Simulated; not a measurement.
# AlBe (doublet): wB97M-V, B2PLYP, RPA-PBE over vertical spin and charge gaps, aug-cc-pVDZ

Aim: run AlBe (doublet) with these functionals over vertical spin and charge gaps, and hold them against the top wave-function level at the same points.

Computed with an electronic-structure code, Gaussian basis. Level: aug-cc-pVDZ, all electrons in the functionals, frozen cores in the correlation of double hybrids and RPA.

The runs, in order: wB97M-V, B2PLYP, RPA-PBE, at charge 0, doublet; charge -1, singlet; charge -1, triplet; charge 0, quartet; charge 1, singlet; charge 1, triplet.

28 further runs of the same task are left out: 5 for a known fault of the program, 11 that didn't finish, 12 set aside as unsound or not needed. Runs told in other sessions of the task aren't counted.

### 1 The system

The geometry is a PBE0/def2-TZVP stationary point (not a proven minimum).

2 atoms, charge 0, spin multiplicity 2.

Atoms are counted from 1 here; the program's logs count them from 0.

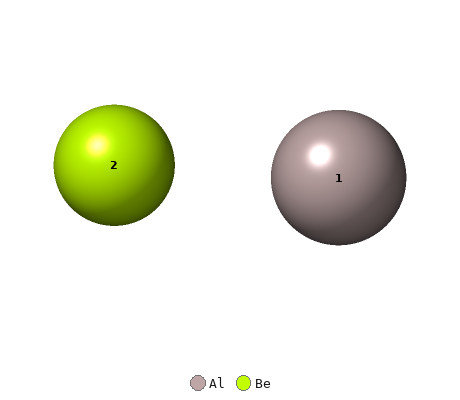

The geometry (aluminium light grey, beryllium green); atoms are numbered from 1 in the order of the file.

No dispersion term is added; wB97M-V holds VV10 nonlocal correlation.

The geometry shown and the zero of energy belong to the point charge 0, doublet. The yardstick, FCI, and other wave-function levels (R restricted, U unrestricted, valence and pair active spaces) come from earlier runs.

### 2 wB97M-V, charge 0, doublet

File in.yaml:

```yaml
crystal:
  periodic: [false, false, false]
  atoms:
    - {symbol: Al, position_ang: [0.000000, 0.000000, 0.000000]}
    - {symbol: Be, position_ang: [0.000000, 0.000000, 2.412500]}
basis:
  gaussian: {orbitals: aug-cc-pVDZ}
magnetization: {spin_polarized: true, initial_magnetization: 1}
hamiltonian: {xc: {name: wB97M-V}}
output: {forces: true, orbitals: {seedname: orbitals}}
```

Started as:

```bash
$ dft run in.yaml --threads 1 --pin off --events-out ev --progress --plain --max-ram 2393MiB
```

The log of the run, cut to the lines that bear on the results:

```text
Functional definition: wB97M-V
  name "wB97M-V"
  cite "Mardirossian & Head-Gordon, J. Chem. Phys. 144, 214110 (2016) doi:10.1063/1.4952647"
  cite "Becke, J. Chem. Phys. 107, 8554 (1997) doi:10.1063/1.475007"
  cite "Vydrov & Van Voorhis, J. Chem. Phys. 133, 244103 (2010) doi:10.1063/1.3521275"
  # Of w^i u^j: cxij and so on, Table III.
[...]
  gx(w, u) = 1 - cx + cx01*u + cx10*w
  gss(w, u) = css00 + css04*u^4 + css10*w + css20*w^2 + css43*w^4*u^3
  gos(w, u) = cos00 + cos10*w + (cos20 + cos21*u)*w^2 + (cos60 + cos61*u)*w^6
[...]
      + integral(e_c_pw_mod_opposite_spin*gos(b97_w_opposite, b97_u_opposite)) + vv10(b, c)
483 factors; integrals over basis functions are off by at most 6.8e-4 eV
225 factors; integrals over basis functions are off by at most 8.3e-5 eV
[...]
mean field -6994.00245362 eV, -257.0248494655 hartree, gradient 1.1e-5 eV, S^2 0.751324; 3 other end points of the search recorded, 0 dependent functions left out
[...]
reference -6994.00252029 eV, -257.0248519153 hartree; 9, 8 occupied and 41, 42 virtual orbitals, 483 factors
Total energy: -6994.00252029 eV, -257.0248519153 hartree
Atom 0 at     0.000000     0.000000     0.000000 Å, force     0.000000     0.000000    -0.259331 eV/Å
Atom 1 at     0.000000     0.000000     2.412500 Å, force     0.000000    -0.000000     0.259331 eV/Å
Dipole moment:     0.000000     0.000000     0.068547 e Å
```

Run time: 11 s. Hardware: 1 thread of Arm Neoverse V2, shared host.

From the report: ⟨S²⟩ of the determinant 0.751 (pure doublet: 0.75).

### 3 wB97M-V, charge -1, singlet

File in.yaml:

```yaml
crystal:
  periodic: [false, false, false]
  atoms:
    - {symbol: Al, position_ang: [0.000000, 0.000000, 0.000000]}
    - {symbol: Be, position_ang: [0.000000, 0.000000, 2.412500]}
basis:
  gaussian: {orbitals: aug-cc-pVDZ}
total_charge: -1
magnetization: {spin_polarized: true, initial_magnetization: 0}
hamiltonian: {xc: {name: wB97M-V}}
output: {orbitals: {seedname: orbitals}}
```

The command is unchanged.

The log of the run, cut to the lines that bear on the results:

```text
Functional definition: wB97M-V
  name "wB97M-V"
  cite "Mardirossian & Head-Gordon, J. Chem. Phys. 144, 214110 (2016) doi:10.1063/1.4952647"
  cite "Becke, J. Chem. Phys. 107, 8554 (1997) doi:10.1063/1.475007"
  cite "Vydrov & Van Voorhis, J. Chem. Phys. 133, 244103 (2010) doi:10.1063/1.3521275"
  # Of w^i u^j: cxij and so on, Table III.
[...]
  gx(w, u) = 1 - cx + cx01*u + cx10*w
  gss(w, u) = css00 + css04*u^4 + css10*w + css20*w^2 + css43*w^4*u^3
  gos(w, u) = cos00 + cos10*w + (cos20 + cos21*u)*w^2 + (cos60 + cos61*u)*w^6
[...]
      + integral(e_c_pw_mod_opposite_spin*gos(b97_w_opposite, b97_u_opposite)) + vv10(b, c)
492 factors; their error is unknown
225 factors; integrals over basis functions are off by at most 8.3e-5 eV
[...]
mean field -6994.70988795 eV, -257.0508471976 hartree, gradient 5.9e-6 eV, S^2 1.001294; 9 other end points of the search recorded, 0 dependent functions left out
reference -6994.70985913 eV, -257.0508461383 hartree; 9, 9 occupied and 41, 41 virtual orbitals, 492 factors
Total energy: -6994.70985913 eV, -257.0508461383 hartree
```

It took 44 s on 1 thread of Arm Neoverse V2, shared host.

From the report: ⟨S²⟩ of the determinant 1.001 (pure singlet: 0.00). The determinant of wB97M-V (⟨S²⟩ 1.00) is far from a pure spin state, so its energy mixes those of several spin states; that is harmless only where they are near-degenerate.

From charge 0, doublet: -68.2 kJ/mol.

### 4 wB97M-V, charge -1, triplet

Changes to in.yaml since step 3:

```diff
@@ -8,3 +8,3 @@
 total_charge: -1
-magnetization: {spin_polarized: true, initial_magnetization: 0}
+magnetization: {spin_polarized: true, initial_magnetization: 2}
 hamiltonian: {xc: {name: wB97M-V}}
```

Launched as before.

The log of the run, cut to the lines that bear on the results:

```text
Functional definition: wB97M-V
  name "wB97M-V"
  cite "Mardirossian & Head-Gordon, J. Chem. Phys. 144, 214110 (2016) doi:10.1063/1.4952647"
  cite "Becke, J. Chem. Phys. 107, 8554 (1997) doi:10.1063/1.475007"
  cite "Vydrov & Van Voorhis, J. Chem. Phys. 133, 244103 (2010) doi:10.1063/1.3521275"
  # Of w^i u^j: cxij and so on, Table III.
[...]
  gx(w, u) = 1 - cx + cx01*u + cx10*w
  gss(w, u) = css00 + css04*u^4 + css10*w + css20*w^2 + css43*w^4*u^3
  gos(w, u) = cos00 + cos10*w + (cos20 + cos21*u)*w^2 + (cos60 + cos61*u)*w^6
[...]
      + integral(e_c_pw_mod_opposite_spin*gos(b97_w_opposite, b97_u_opposite)) + vv10(b, c)
492 factors; their error is unknown
225 factors; integrals over basis functions are off by at most 8.3e-5 eV
[...]
mean field -6994.93853544 eV, -257.0592498379 hartree, gradient 4.6e-6 eV, S^2 2.004277; 3 other end points of the search recorded, 0 dependent functions left out
reference -6994.93852969 eV, -257.0592496266 hartree; 10, 8 occupied and 40, 42 virtual orbitals, 492 factors
Total energy: -6994.93852969 eV, -257.0592496266 hartree
```

It took 13 s on 1 thread of Arm Neoverse V2, shared host.

From the report: ⟨S²⟩ of the determinant 2.004 (pure triplet: 2.00).

From charge 0, doublet: -90.3 kJ/mol.

### 5 wB97M-V, charge 0, quartet

Changes to in.yaml since step 4:

```diff
@@ -7,4 +7,3 @@
   gaussian: {orbitals: aug-cc-pVDZ}
-total_charge: -1
-magnetization: {spin_polarized: true, initial_magnetization: 2}
+magnetization: {spin_polarized: true, initial_magnetization: 3}
 hamiltonian: {xc: {name: wB97M-V}}
```

Launched as before.

The log of the run, cut to the lines that bear on the results:

```text
Functional definition: wB97M-V
  name "wB97M-V"
  cite "Mardirossian & Head-Gordon, J. Chem. Phys. 144, 214110 (2016) doi:10.1063/1.4952647"
  cite "Becke, J. Chem. Phys. 107, 8554 (1997) doi:10.1063/1.475007"
  cite "Vydrov & Van Voorhis, J. Chem. Phys. 133, 244103 (2010) doi:10.1063/1.3521275"
  # Of w^i u^j: cxij and so on, Table III.
[...]
  gx(w, u) = 1 - cx + cx01*u + cx10*w
  gss(w, u) = css00 + css04*u^4 + css10*w + css20*w^2 + css43*w^4*u^3
  gos(w, u) = cos00 + cos10*w + (cos20 + cos21*u)*w^2 + (cos60 + cos61*u)*w^6
[...]
      + integral(e_c_pw_mod_opposite_spin*gos(b97_w_opposite, b97_u_opposite)) + vv10(b, c)
492 factors; their error is unknown
225 factors; integrals over basis functions are off by at most 8.3e-5 eV
[...]
mean field -6992.62009841 eV, -256.9740488485 hartree, gradient 3.5e-6 eV, S^2 3.751650; 4 other end points of the search recorded, 0 dependent functions left out
reference -6992.62016392 eV, -256.9740512558 hartree; 10, 7 occupied and 40, 43 virtual orbitals, 492 factors
Total energy: -6992.62016392 eV, -256.9740512558 hartree
```

Run time: 22 s. Hardware: 1 thread of Arm Neoverse V2, shared host.

From the report: ⟨S²⟩ of the determinant 3.752 (pure quartet: 3.75).

From charge 0, doublet: +133.4 kJ/mol.

### 6 wB97M-V, charge 1, singlet

File in.yaml:

```yaml
crystal:
  periodic: [false, false, false]
  atoms:
    - {symbol: Al, position_ang: [0.000000, 0.000000, 0.000000]}
    - {symbol: Be, position_ang: [0.000000, 0.000000, 2.412500]}
basis:
  gaussian: {orbitals: aug-cc-pVDZ}
total_charge: 1
magnetization: {spin_polarized: true, initial_magnetization: 0}
hamiltonian: {xc: {name: wB97M-V}}
output: {forces: true, orbitals: {seedname: orbitals}}
```

The command is unchanged.

The log of the run, cut to the lines that bear on the results:

```text
Functional definition: wB97M-V
  name "wB97M-V"
  cite "Mardirossian & Head-Gordon, J. Chem. Phys. 144, 214110 (2016) doi:10.1063/1.4952647"
  cite "Becke, J. Chem. Phys. 107, 8554 (1997) doi:10.1063/1.475007"
  cite "Vydrov & Van Voorhis, J. Chem. Phys. 133, 244103 (2010) doi:10.1063/1.3521275"
  # Of w^i u^j: cxij and so on, Table III.
[...]
  gx(w, u) = 1 - cx + cx01*u + cx10*w
  gss(w, u) = css00 + css04*u^4 + css10*w + css20*w^2 + css43*w^4*u^3
  gos(w, u) = cos00 + cos10*w + (cos20 + cos21*u)*w^2 + (cos60 + cos61*u)*w^6
[...]
      + integral(e_c_pw_mod_opposite_spin*gos(b97_w_opposite, b97_u_opposite)) + vv10(b, c)
483 factors; integrals over basis functions are off by at most 6.8e-4 eV
225 factors; integrals over basis functions are off by at most 8.3e-5 eV
[...]
mean field -6988.14934517 eV, -256.8097516973 hartree, gradient 2.6e-5 eV, S^2 0.000000; 1 other end points of the search recorded, 0 dependent functions left out
[...]
reference -6988.14939040 eV, -256.8097533593 hartree; 8, 8 occupied and 42, 42 virtual orbitals, 483 factors
Total energy: -6988.14939040 eV, -256.8097533593 hartree
Atom 0 at     0.000000     0.000000     0.000000 Å, force    -0.000000     0.000000    -1.525021 eV/Å
Atom 1 at     0.000000     0.000000     2.412500 Å, force     0.000000    -0.000000     1.525021 eV/Å
Dipole moment:     0.000000    -0.000000     0.584075 e Å
```

It took 4.8 s on 1 thread of Arm Neoverse V2, shared host.

From the report: ⟨S²⟩ of the determinant 0.000 (pure singlet: 0.00).

From charge 0, doublet: +564.7 kJ/mol.

### 7 wB97M-V, charge 1, triplet

Changes to in.yaml since step 6:

```diff
@@ -8,3 +8,3 @@
 total_charge: 1
-magnetization: {spin_polarized: true, initial_magnetization: 0}
+magnetization: {spin_polarized: true, initial_magnetization: 2}
 hamiltonian: {xc: {name: wB97M-V}}
```

Same command.

The log of the run, cut to the lines that bear on the results:

```text
Functional definition: wB97M-V
  name "wB97M-V"
  cite "Mardirossian & Head-Gordon, J. Chem. Phys. 144, 214110 (2016) doi:10.1063/1.4952647"
  cite "Becke, J. Chem. Phys. 107, 8554 (1997) doi:10.1063/1.475007"
  cite "Vydrov & Van Voorhis, J. Chem. Phys. 133, 244103 (2010) doi:10.1063/1.3521275"
  # Of w^i u^j: cxij and so on, Table III.
[...]
  gx(w, u) = 1 - cx + cx01*u + cx10*w
  gss(w, u) = css00 + css04*u^4 + css10*w + css20*w^2 + css43*w^4*u^3
  gos(w, u) = cos00 + cos10*w + (cos20 + cos21*u)*w^2 + (cos60 + cos61*u)*w^6
[...]
      + integral(e_c_pw_mod_opposite_spin*gos(b97_w_opposite, b97_u_opposite)) + vv10(b, c)
483 factors; integrals over basis functions are off by at most 6.8e-4 eV
225 factors; integrals over basis functions are off by at most 8.3e-5 eV
[...]
mean field -6986.31439835 eV, -256.7423186454 hartree, gradient 4.8e-6 eV, S^2 2.003620; 4 other end points of the search recorded, 0 dependent functions left out
[...]
reference -6986.31444218 eV, -256.7423202561 hartree; 9, 7 occupied and 41, 43 virtual orbitals, 483 factors
Total energy: -6986.31444218 eV, -256.7423202561 hartree
Atom 0 at     0.000000     0.000000     0.000000 Å, force    -0.000001     0.000000    -0.297788 eV/Å
Atom 1 at     0.000000     0.000000     2.412500 Å, force     0.000001    -0.000000     0.297788 eV/Å
Dipole moment:    -0.193542    -0.000000     0.197106 e Å
```

Wall time 16 s (1 thread of Arm Neoverse V2, shared host).

From the report: ⟨S²⟩ of the determinant 2.004 (pure triplet: 2.00).

From charge 0, doublet: +741.8 kJ/mol.

### 8 B2PLYP, charge 0, doublet

File in.yaml:

```yaml
crystal:
  periodic: [false, false, false]
  atoms:
    - {symbol: Al, position_ang: [0.000000, 0.000000, 0.000000]}
    - {symbol: Be, position_ang: [0.000000, 0.000000, 2.412500]}
basis:
  gaussian: {orbitals: aug-cc-pVDZ}
magnetization: {spin_polarized: true, initial_magnetization: 1}
hamiltonian: {xc: {name: B2PLYP}}
correlation: {electrons: outside_noble_gas}
```

Same command.

The log of the run, cut to the lines that bear on the results:

```text
Functional definition: B2PLYP
  name "B2PLYP"
  cite "Grimme, J. Chem. Phys. 124, 034108 (2006) doi:10.1063/1.2148954"
  cite "Becke, Phys. Rev. A 38, 3098 (1988) doi:10.1103/PhysRevA.38.3098"
  cite "Lee, Yang & Parr, Phys. Rev. B 37, 785 (1988) doi:10.1103/PhysRevB.37.785"
[...]
483 factors; integrals over basis functions are off by at most 6.8e-4 eV
[...]
mean field -6990.22420256 eV, -256.8860012998 hartree, gradient 3.1e-6 eV, S^2 0.996097; 8 other end points of the search recorded, 0 dependent functions left out
6 core orbitals not correlated: weight in the atoms' cores, before any rotation towards them, 1.000 or more for the frozen orbitals, at most 0.000 for the correlated occupied ones
reference -6990.22433992 eV, -256.8860063480 hartree; 3, 2 occupied and 41, 42 virtual orbitals, 483 factors
second order -2.21142724 eV of doubles, -0.00000000 eV of singles
Total energy: -6990.82142528 eV, -256.9079488300 hartree
```

Wall time 8.5 s (1 thread of Arm Neoverse V2, shared host).

From the report: ⟨S²⟩ of the determinant 0.996 (pure doublet: 0.75).

### 9 B2PLYP, charge -1, singlet

Changes to in.yaml since step 8:

```diff
@@ -7,3 +7,4 @@
   gaussian: {orbitals: aug-cc-pVDZ}
-magnetization: {spin_polarized: true, initial_magnetization: 1}
+total_charge: -1
+magnetization: {spin_polarized: true, initial_magnetization: 0}
 hamiltonian: {xc: {name: B2PLYP}}
```

The command is unchanged.

The log of the run, cut to the lines that bear on the results:

```text
Functional definition: B2PLYP
  name "B2PLYP"
  cite "Grimme, J. Chem. Phys. 124, 034108 (2006) doi:10.1063/1.2148954"
  cite "Becke, Phys. Rev. A 38, 3098 (1988) doi:10.1103/PhysRevA.38.3098"
  cite "Lee, Yang & Parr, Phys. Rev. B 37, 785 (1988) doi:10.1103/PhysRevB.37.785"
[...]
483 factors; integrals over basis functions are off by at most 6.8e-4 eV
[...]
mean field -6990.93515752 eV, -256.9121284129 hartree, gradient 2.6e-6 eV, S^2 1.133746; 13 other end points of the search recorded, 0 dependent functions left out
6 core orbitals not correlated: weight in the atoms' cores, before any rotation towards them, 1.000 or more for the frozen orbitals, at most 0.000 for the correlated occupied ones
reference -6990.93525896 eV, -256.9121321407 hartree; 3, 3 occupied and 41, 41 virtual orbitals, 483 factors
second order -2.85138995 eV of doubles, -0.00000000 eV of singles
Total energy: -6991.70513425 eV, -256.9404245356 hartree
```

It took 13 s on 1 thread of Arm Neoverse V2, shared host.

From the report: ⟨S²⟩ of the determinant 1.134 (pure singlet: 0.00). The determinant of B2PLYP (⟨S²⟩ 1.13) is far from a pure spin state, so its energy mixes those of several spin states; that is harmless only where they are near-degenerate.

From charge 0, doublet: -85.3 kJ/mol.

### 10 B2PLYP, charge -1, triplet

Changes to in.yaml since step 9:

```diff
@@ -8,3 +8,3 @@
 total_charge: -1
-magnetization: {spin_polarized: true, initial_magnetization: 0}
+magnetization: {spin_polarized: true, initial_magnetization: 2}
 hamiltonian: {xc: {name: B2PLYP}}
```

Same command.

The log of the run, cut to the lines that bear on the results:

```text
Functional definition: B2PLYP
  name "B2PLYP"
  cite "Grimme, J. Chem. Phys. 124, 034108 (2006) doi:10.1063/1.2148954"
  cite "Becke, Phys. Rev. A 38, 3098 (1988) doi:10.1103/PhysRevA.38.3098"
  cite "Lee, Yang & Parr, Phys. Rev. B 37, 785 (1988) doi:10.1103/PhysRevB.37.785"
[...]
483 factors; integrals over basis functions are off by at most 6.8e-4 eV
[...]
mean field -6990.99519292 eV, -256.9143346730 hartree, gradient 5.2e-6 eV, S^2 2.163897; 14 other end points of the search recorded, 0 dependent functions left out
6 core orbitals not correlated: weight in the atoms' cores, before any rotation towards them, 1.000 or more for the frozen orbitals, at most 0.000 for the correlated occupied ones
reference -6990.99529433 eV, -256.9143384000 hartree; 4, 2 occupied and 40, 42 virtual orbitals, 483 factors
second order -2.96427005 eV of doubles, -0.00000000 eV of singles
Total energy: -6991.79564725 eV, -256.9437508270 hartree
```

Wall time 9.5 s (1 thread of Arm Neoverse V2, shared host).

From the report: ⟨S²⟩ of the determinant 2.164 (pure triplet: 2.00).

From charge 0, doublet: -94.0 kJ/mol.

### 11 B2PLYP, charge 0, quartet

Changes to in.yaml since step 10:

```diff
@@ -7,4 +7,3 @@
   gaussian: {orbitals: aug-cc-pVDZ}
-total_charge: -1
-magnetization: {spin_polarized: true, initial_magnetization: 2}
+magnetization: {spin_polarized: true, initial_magnetization: 3}
 hamiltonian: {xc: {name: B2PLYP}}
```

The command is unchanged.

The log of the run, cut to the lines that bear on the results:

```text
Functional definition: B2PLYP
  name "B2PLYP"
  cite "Grimme, J. Chem. Phys. 124, 034108 (2006) doi:10.1063/1.2148954"
  cite "Becke, Phys. Rev. A 38, 3098 (1988) doi:10.1103/PhysRevA.38.3098"
  cite "Lee, Yang & Parr, Phys. Rev. B 37, 785 (1988) doi:10.1103/PhysRevB.37.785"
[...]
483 factors; integrals over basis functions are off by at most 6.8e-4 eV
[...]
mean field -6989.28066356 eV, -256.8513268814 hartree, gradient 1.3e-6 eV, S^2 3.757772; 7 other end points of the search recorded, 0 dependent functions left out
6 core orbitals not correlated: weight in the atoms' cores, before any rotation towards them, 1.000 or more for the frozen orbitals, at most 0.000 for the correlated occupied ones
reference -6989.28080426 eV, -256.8513320518 hartree; 4, 1 occupied and 40, 43 virtual orbitals, 483 factors
second order -1.83278727 eV of doubles, -0.00000000 eV of singles
Total energy: -6989.77565682 eV, -256.8695175481 hartree
```

Run time: 6.5 s. Hardware: 1 thread of Arm Neoverse V2, shared host.

From the report: ⟨S²⟩ of the determinant 3.758 (pure quartet: 3.75).

From charge 0, doublet: +100.9 kJ/mol.

### 12 B2PLYP, charge 1, singlet

Changes to in.yaml since step 11:

```diff
@@ -7,3 +7,4 @@
   gaussian: {orbitals: aug-cc-pVDZ}
-magnetization: {spin_polarized: true, initial_magnetization: 3}
+total_charge: 1
+magnetization: {spin_polarized: true, initial_magnetization: 0}
 hamiltonian: {xc: {name: B2PLYP}}
```

Launched as before.

The log of the run, cut to the lines that bear on the results:

```text
Functional definition: B2PLYP
  name "B2PLYP"
  cite "Grimme, J. Chem. Phys. 124, 034108 (2006) doi:10.1063/1.2148954"
  cite "Becke, Phys. Rev. A 38, 3098 (1988) doi:10.1103/PhysRevA.38.3098"
  cite "Lee, Yang & Parr, Phys. Rev. B 37, 785 (1988) doi:10.1103/PhysRevB.37.785"
[...]
483 factors; integrals over basis functions are off by at most 6.8e-4 eV
[...]
mean field -6984.29634604 eV, -256.6681565910 hartree, gradient 3.1e-6 eV, S^2 0.167078; 7 other end points of the search recorded, 0 dependent functions left out
6 core orbitals not correlated: weight in the atoms' cores, before any rotation towards them, 1.000 or more for the frozen orbitals, at most 0.000 for the correlated occupied ones
reference -6984.29647382 eV, -256.6681612866 hartree; 2, 2 occupied and 42, 42 virtual orbitals, 483 factors
second order -2.02914621 eV of doubles, -0.00000000 eV of singles
Total energy: -6984.84434329 eV, -256.6882951184 hartree
```

Wall time 5.5 s (1 thread of Arm Neoverse V2, shared host).

From the report: ⟨S²⟩ of the determinant 0.167 (pure singlet: 0.00).

From charge 0, doublet: +576.7 kJ/mol.

### 13 B2PLYP, charge 1, triplet

Changes to in.yaml since step 12:

```diff
@@ -8,3 +8,3 @@
 total_charge: 1
-magnetization: {spin_polarized: true, initial_magnetization: 0}
+magnetization: {spin_polarized: true, initial_magnetization: 2}
 hamiltonian: {xc: {name: B2PLYP}}
```

Launched as before.

The log of the run, cut to the lines that bear on the results:

```text
Functional definition: B2PLYP
  name "B2PLYP"
  cite "Grimme, J. Chem. Phys. 124, 034108 (2006) doi:10.1063/1.2148954"
  cite "Becke, Phys. Rev. A 38, 3098 (1988) doi:10.1103/PhysRevA.38.3098"
  cite "Lee, Yang & Parr, Phys. Rev. B 37, 785 (1988) doi:10.1103/PhysRevB.37.785"
[...]
483 factors; integrals over basis functions are off by at most 6.8e-4 eV
[...]
mean field -6983.10318116 eV, -256.6243085903 hartree, gradient 5.1e-7 eV, S^2 2.009288; 5 other end points of the search recorded, 0 dependent functions left out
6 core orbitals not correlated: weight in the atoms' cores, before any rotation towards them, 1.000 or more for the frozen orbitals, at most 0.000 for the correlated occupied ones
reference -6983.10331089 eV, -256.6243133577 hartree; 3, 1 occupied and 41, 43 virtual orbitals, 483 factors
second order -1.19015479 eV of doubles, -0.00000000 eV of singles
Total energy: -6983.42465268 eV, -256.6361224508 hartree
```

Run time: 5.5 s. Hardware: 1 thread of Arm Neoverse V2, shared host.

From the report: ⟨S²⟩ of the determinant 2.009 (pure triplet: 2.00).

From charge 0, doublet: +713.7 kJ/mol.

(Part 1 of 2 ends here.)
